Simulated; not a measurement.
**CH₆NSSb: one molecule under many settings**

Aim: run CH₆NSSb under a spread of inputs, and see what each costs and gives.

The runs use an electronic-structure code, Gaussian basis; the settings change from run to run.

## (1) The molecule

The structure was relaxed beforehand with PBE0-D4 in a triple-zeta def2 set. Sb takes a core potential in def2 sets; no spin-orbit term is included.

10 atoms, charge 0, spin multiplicity 1.

Atoms are counted from 1 here; the program's logs count them from 0.

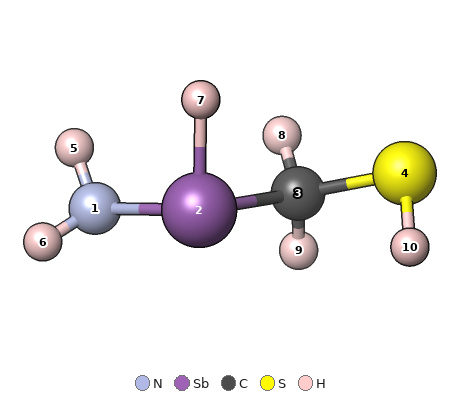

The geometry (nitrogen light blue, antimony purple, carbon dark grey, sulfur yellow, hydrogen pink); atoms are numbered from 1 in the order of the file.

## (2) B3LYP5/def2-SVPD

Set apart from the defaults: charge -1, multiplicity 2, restricted open-shell orbitals, high accuracy, the search for lower states set to off.

The input, in.yaml:

```yaml
crystal:
  periodic: [false, false, false]
  atoms:
    - {symbol: N, position_ang: [-1.789520, 1.058088, -0.187951]}
    - {symbol: Sb, position_ang: [0.243159, 1.080195, -0.330803]}
    - {symbol: C, position_ang: [0.526998, -0.882267, 0.539393]}
    - {symbol: S, position_ang: [2.239774, -1.422752, 0.371842]}
    - {symbol: H, position_ang: [-2.260722, 0.568480, -0.936737]}
    - {symbol: H, position_ang: [-2.180658, 1.988107, -0.121516]}
    - {symbol: H, position_ang: [0.366019, 0.443577, -1.920198]}
    - {symbol: H, position_ang: [-0.075405, -1.604226, -0.011993]}
    - {symbol: H, position_ang: [0.201513, -0.885224, 1.579286]}
    - {symbol: H, position_ang: [2.811844, -0.395179, 1.021678]}
basis:
  gaussian: {orbitals: def2-SVPD}
total_charge: -1
magnetization: {spin_polarized: false, initial_magnetization: 1}
hamiltonian: {xc: {name: B3LYP5}}
accuracy: high
scf: {lower_state_search: off}
output: {forces: true}
```

Run with:

```bash
dft run in.yaml --threads 4 --pin off --events-out ev --progress --plain --max-ram 10444MiB
```

The log of the run, cut to the lines that bear on the results:

```text
Functional definition: B3LYP5
  name "B3LYP5"
  cite "Stephens, Devlin, Chabalowski & Frisch, J. Phys. Chem. 98, 11623 (1994) doi:10.1021/j100096a001"
  cite "Becke, Phys. Rev. A 38, 3098 (1988) doi:10.1103/PhysRevA.38.3098"
  cite "Lee, Yang & Parr, Phys. Rev. B 37, 785 (1988) doi:10.1103/PhysRevB.37.785"
  cite "Vosko, Wilk & Nusair, Can. J. Phys. 58, 1200 (1980) doi:10.1139/p80-159"
[...]
3140 factors; integrals over basis functions are off by at most 3.8e-9 eV
[...]
mean field -19988.33666069 eV, -734.5578236992 hartree, gradient 5.2e-8 eV, S^2 0.750000; 0 other end points of the search recorded, 0 dependent functions left out
[...]
reference -19988.33670112 eV, -734.5578251848 hartree; 30, 29 occupied and 117, 118 virtual orbitals, 3140 factors
Total energy: -19988.33670112 eV, -734.5578251848 hartree
Atom 0 at    -1.789520     1.058088    -0.187951 Å, force    -1.497201    -0.699214     0.595206 eV/Å
Atom 1 at     0.243159     1.080195    -0.330803 Å, force     2.178022     1.988604    -0.280213 eV/Å
Atom 2 at     0.526998    -0.882267     0.539393 Å, force    -0.444186    -0.515411     0.101645 eV/Å
Atom 3 at     2.239774    -1.422752     0.371842 Å, force     0.140656    -1.036594    -0.158153 eV/Å
Atom 4 at    -2.260722     0.568480    -0.936737 Å, force    -0.429465    -0.284480    -0.373788 eV/Å
Atom 5 at    -2.180658     1.988107    -0.121516 Å, force    -0.060748     0.395219    -0.041963 eV/Å
Atom 6 at     0.366019     0.443577    -1.920198 Å, force    -0.007375    -0.120337    -0.300488 eV/Å
Atom 7 at    -0.075405    -1.604226    -0.011993 Å, force    -0.159588    -0.306268    -0.103356 eV/Å
Atom 8 at     0.201513    -0.885224     1.579286 Å, force    -0.063602    -0.092055     0.355632 eV/Å
Atom 9 at     2.811844    -0.395179     1.021678 Å, force     0.343486     0.670537     0.205478 eV/Å
Dipole moment:    -0.219567    -0.017034    -0.034979 e Å
Checks for a lower state left out: stability, starts, cluster_reference, orbital_swaps, neighbouring_geometries, increment
```

Run time: 13 s. Hardware: 4 threads of AMD EPYC 7R43, shared host; peak memory 0.67 GiB.

Largest force 2.963 eV/Å.

## (3) B97M-V/def2-mTZVPP

in.yaml, as its differences from that of step 2:

```diff
@@ -14,8 +14,4 @@
 basis:
-  gaussian: {orbitals: def2-SVPD}
-total_charge: -1
-magnetization: {spin_polarized: false, initial_magnetization: 1}
-hamiltonian: {xc: {name: B3LYP5}}
-accuracy: high
-scf: {lower_state_search: off}
+  gaussian: {orbitals: def2-mTZVPP}
+hamiltonian: {xc: {name: B97M-V}}
 output: {forces: true}
```

Same command.

The log of the run, cut to the lines that bear on the results:

```text
Functional definition: B97M-V
  name "B97M-V"
  cite "Mardirossian & Head-Gordon, J. Chem. Phys. 142, 074111 (2015) doi:10.1063/1.4907719"
  cite "Becke, J. Chem. Phys. 107, 8554 (1997) doi:10.1063/1.475007"
  cite "Vydrov & Van Voorhis, J. Chem. Phys. 133, 244103 (2010) doi:10.1063/1.3521275"
  # Of w^i u^j: cxij and so on, Table III.
[...]
  gx(w, u) = cx00 + cx01*u + cx02*u^2 + (cx10 + cx11*u)*w
  gss(w, u) = css00 + css02*u^2 + css10*w + (css32*w^3 + css42*w^4)*u^2
  gos(w, u) = cos00 + cos01*u + cos03*u^3 + cos10*w + cos32*w^3*u^2
[...]
      + integral(e_c_pw_mod_opposite_spin*gos(b97_w_opposite, b97_u_opposite)) + vv10(b, c)
1306 factors; their error is unknown
[...]
mean field -19995.60557512 eV, -734.8249513774 hartree, gradient 2.3e-5 eV, S^2 0.000000; 0 other end points of the search recorded, 0 dependent functions left out
[...]
Atom 0 at    -1.789520     1.058088    -0.187951 Å, force    -0.417191    -0.073542     0.120967 eV/Å
Atom 1 at     0.243159     1.080195    -0.330803 Å, force     0.368140     0.318907    -0.033743 eV/Å
Atom 2 at     0.526998    -0.882267     0.539393 Å, force    -0.409671    -0.103426     0.122337 eV/Å
Atom 3 at     2.239774    -1.422752     0.371842 Å, force     0.288249    -0.135957    -0.043080 eV/Å
Atom 4 at    -2.260722     0.568480    -0.936737 Å, force     0.025276     0.153073     0.041747 eV/Å
Atom 5 at    -2.180658     1.988107    -0.121516 Å, force     0.009575    -0.113679    -0.103016 eV/Å
Atom 6 at     0.366019     0.443577    -1.920198 Å, force     0.014178    -0.060884    -0.128968 eV/Å
Atom 7 at    -0.075405    -1.604226    -0.011993 Å, force     0.071160     0.053034     0.117534 eV/Å
Atom 8 at     0.201513    -0.885224     1.579286 Å, force     0.033267    -0.067718    -0.117239 eV/Å
Atom 9 at     2.811844    -0.395179     1.021678 Å, force     0.017017     0.030191     0.023462 eV/Å
Dipole moment:    -0.257889     0.260560    -0.030477 e Å
```

Run time: 4.1 s. Hardware: 4 threads of AMD EPYC 7R43, shared host; peak memory 0.26 GiB.

Largest force 0.488 eV/Å, dipole 1.77 D.

## (4) B97M-V/def2-mTZVPP

Set apart from the defaults: high accuracy.

in.yaml, as its differences from that of step 3:

```diff
@@ -16,2 +16,3 @@
 hamiltonian: {xc: {name: B97M-V}}
+accuracy: high
 output: {forces: true}
```

Same command.

The log of the run, cut to the lines that bear on the results:

```text
Functional definition: B97M-V
  name "B97M-V"
  cite "Mardirossian & Head-Gordon, J. Chem. Phys. 142, 074111 (2015) doi:10.1063/1.4907719"
  cite "Becke, J. Chem. Phys. 107, 8554 (1997) doi:10.1063/1.475007"
  cite "Vydrov & Van Voorhis, J. Chem. Phys. 133, 244103 (2010) doi:10.1063/1.3521275"
  # Of w^i u^j: cxij and so on, Table III.
[...]
  gx(w, u) = cx00 + cx01*u + cx02*u^2 + (cx10 + cx11*u)*w
  gss(w, u) = css00 + css02*u^2 + css10*w + (css32*w^3 + css42*w^4)*u^2
  gos(w, u) = cos00 + cos01*u + cos03*u^3 + cos10*w + cos32*w^3*u^2
[...]
      + integral(e_c_pw_mod_opposite_spin*gos(b97_w_opposite, b97_u_opposite)) + vv10(b, c)
2969 factors; integrals over basis functions are off by at most 2.6e-8 eV
[...]
mean field -19995.60565559 eV, -734.8249543346 hartree, gradient 1.4e-8 eV, S^2 0.000000; 0 other end points of the search recorded, 0 dependent functions left out
[...]
Atom 0 at    -1.789520     1.058088    -0.187951 Å, force    -0.417338    -0.073703     0.121135 eV/Å
Atom 1 at     0.243159     1.080195    -0.330803 Å, force     0.368306     0.318515    -0.033668 eV/Å
Atom 2 at     0.526998    -0.882267     0.539393 Å, force    -0.409928    -0.103059     0.122082 eV/Å
Atom 3 at     2.239774    -1.422752     0.371842 Å, force     0.288459    -0.135972    -0.043088 eV/Å
Atom 4 at    -2.260722     0.568480    -0.936737 Å, force     0.025303     0.153179     0.041685 eV/Å
Atom 5 at    -2.180658     1.988107    -0.121516 Å, force     0.009629    -0.113604    -0.103055 eV/Å
Atom 6 at     0.366019     0.443577    -1.920198 Å, force     0.014151    -0.060950    -0.128852 eV/Å
Atom 7 at    -0.075405    -1.604226    -0.011993 Å, force     0.071169     0.053040     0.117489 eV/Å
Atom 8 at     0.201513    -0.885224     1.579286 Å, force     0.033224    -0.067692    -0.117198 eV/Å
Atom 9 at     2.811844    -0.395179     1.021678 Å, force     0.017023     0.030245     0.023471 eV/Å
Dipole moment:    -0.257887     0.260558    -0.030476 e Å
```

It took 24 s on 4 threads of AMD EPYC 7R43, shared host; peak memory 0.8 GiB.

Largest force 0.488 eV/Å, dipole 1.77 D.

## (5) r2SCAN0/def2-TZVPD

This run has D3(BJ) dispersion.

in.yaml, as its differences from that of step 4:

```diff
@@ -14,5 +14,3 @@
 basis:
-  gaussian: {orbitals: def2-mTZVPP}
-hamiltonian: {xc: {name: B97M-V}}
-accuracy: high
-output: {forces: true}
+  gaussian: {orbitals: def2-TZVPD}
+hamiltonian: {xc: {name: r2SCAN0}, dispersion: d3bj}
```

Launched as before.

The log of the run, cut to the lines that bear on the results:

```text
Warning: the engine holds no damping parameters fitted to this dispersion correction and functional, so the run takes those fitted to r2scan0 beside the three-body term, which d3bj leaves out (hamiltonian.dispersion, under Limitations)
Functional definition: r2SCAN0
  name "r2SCAN0"
  cite "Bursch, Neugebauer, Ehlert & Grimme, J. Chem. Phys. 156, 134105 (2022) doi:10.1063/5.0086040"
  cite "Furness, Kaplan, Ning, Perdew & Sun, J. Phys. Chem. Lett. 11, 8208 (2020) doi:10.1021/acs.jpclett.0c02405"
  cite "Furness, Kaplan, Ning, Perdew & Sun, J. Phys. Chem. Lett. 11, 9248 (2020) doi:10.1021/acs.jpclett.0c03077"
  parent r2scan
[...]
1457 factors; their error is unknown
[...]
mean field -19998.09314547 eV, -734.9163679015 hartree, gradient 1.0e-5 eV, S^2 0.000000; 0 other end points of the search recorded, 0 dependent functions left out
reference -19998.09316242 eV, -734.9163685247 hartree; 29, 29 occupied and 201, 201 virtual orbitals, 1457 factors
Total energy: -19998.17771289 eV, -734.9194756970 hartree
```

Run time: 4.6 s. Hardware: 4 threads of AMD EPYC 7R43, shared host; peak memory 0.51 GiB.

## (6) SPW92/def2-TZVPP

Options: charge -1, multiplicity 2, atoms shaken by 0.15 Å, high accuracy.

The input, in.yaml:

```yaml
crystal:
  periodic: [false, false, false]
  atoms:
    - {symbol: N, position_ang: [-1.695629, 1.003857, -0.158319]}
    - {symbol: Sb, position_ang: [0.314509, 0.992868, -0.173772]}
    - {symbol: C, position_ang: [0.497866, -0.793048, 0.693946]}
    - {symbol: S, position_ang: [2.480885, -1.329078, 0.654555]}
    - {symbol: H, position_ang: [-2.305262, 0.580724, -0.994882]}
    - {symbol: H, position_ang: [-2.041039, 2.088144, -0.212220]}
    - {symbol: H, position_ang: [0.371600, 0.721156, -1.852543]}
    - {symbol: H, position_ang: [-0.005235, -1.721937, 0.480287]}
    - {symbol: H, position_ang: [0.406815, -0.891698, 1.702042]}
    - {symbol: H, position_ang: [2.744817, -0.249038, 1.015515]}
basis:
  gaussian: {orbitals: def2-TZVPP}
total_charge: -1
magnetization: {spin_polarized: true, initial_magnetization: 1}
hamiltonian: {xc: {name: SPW92}}
accuracy: high
output: {forces: true}
```

Same command.

The log of the run, cut to the lines that bear on the results:

```text
Functional definition: SPW92
  name "SPW92"
  cite "Dirac, Proc. Camb. Phil. Soc. 26, 376 (1930) doi:10.1017/S0305004100016108"
  cite "Slater, Phys. Rev. 81, 385 (1951) doi:10.1103/PhysRev.81.385"
  cite "Perdew & Wang, Phys. Rev. B 45, 13244 (1992) doi:10.1103/PhysRevB.45.13244"
[...]
4371 factors; integrals over basis functions are off by at most 8.5e-8 eV
[...]
mean field -19926.61379712 eV, -732.2895503001 hartree, gradient 7.4e-8 eV, S^2 0.750474; 1 other end points of the search recorded, 0 dependent functions left out
[...]
reference -19926.61380092 eV, -732.2895504398 hartree; 30, 29 occupied and 208, 209 virtual orbitals, 4371 factors
Total energy: -19926.61380092 eV, -732.2895504398 hartree
Atom 0 at    -1.695629     1.003857    -0.158319 Å, force    -3.971060     2.125062    -1.520811 eV/Å
Atom 1 at     0.314509     0.992868    -0.173772 Å, force     0.854282     2.208348    -0.013183 eV/Å
Atom 2 at     0.497866    -0.793048     0.693946 Å, force     1.108377    -1.897729    -1.491331 eV/Å
Atom 3 at     2.480885    -1.329078     0.654555 Å, force    -1.505929    -7.058088    -2.415624 eV/Å
Atom 4 at    -2.305262     0.580724    -0.994882 Å, force     1.497269     0.533565     1.383405 eV/Å
Atom 5 at    -2.041039     2.088144    -0.212220 Å, force     0.874875    -2.467356     0.297300 eV/Å
Atom 6 at     0.371600     0.721156    -1.852543 Å, force     0.092961    -0.560372    -0.638779 eV/Å
Atom 7 at    -0.005235    -1.721937     0.480287 Å, force    -0.403749    -0.548633    -1.349178 eV/Å
Atom 8 at     0.406815    -0.891698     1.702042 Å, force    -0.241363     0.872571     3.446813 eV/Å
Atom 9 at     2.744817    -0.249038     1.015515 Å, force     1.694337     6.792633     2.301387 eV/Å
Dipole moment:    -0.035154     0.244734    -0.019159 e Å
```

It took 15 s on 4 threads of AMD EPYC 7R43, shared host; peak memory 1.6 GiB.

Largest force 7.610 eV/Å, ⟨S²⟩ 0.750.

(Part 1 of 2 ends here.)
